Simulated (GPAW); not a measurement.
# X-ray absorption near the Ag L₃ edge of AgI

AgI, cubic, space group F4̄3m (No. 216), a = 6.473 Å. The absorbing Ag atom has four I at 2.80 Å as nearest neighbours. GPAW gave the spectrum, with revPBE and dipole transitions into the empty bands. One of the 8 atoms of the repeated cell carries a full core hole. The lines are broadened by a Gaussian of 2.4 eV full width that widens to 3.5 eV at 25 eV.

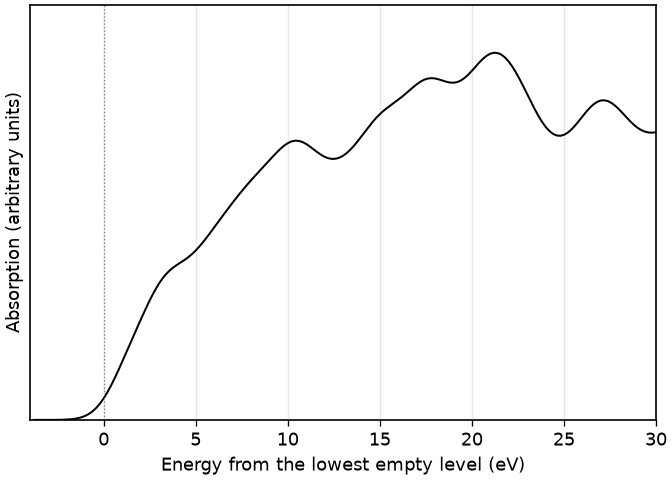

The strongest maximum lies 21.3 eV above the lowest empty level; further maxima stand at 10.5 eV, 17.8 eV and 27.1 eV. Half of the greatest height is reached at 5.6 eV. Only the L₃ part is shown: the L₂ edge isn't added. With holes 6.5 Å apart the shape may not be converged with the size of the cell.

Values given without a source come from calculations.

Wall times of the underlying runs (GPAW, revPBE, AgI, cutoff 430 eV), all on 4 MPI ranks of Intel Xeon 6975P-C (Granite Rapids), shared host:

| run | atoms | k-mesh | spectrum's k-mesh | empty bands | core hole | wall time |
| --- | --- | --- | --- | --- | --- | --- |
| SCF | 2 | 7×7×7 | – | – | – | 5.7 s |
| core-level spectrum | 8 | 3×3×3 | 3×3×3 | 164 | FCH | 19 s |
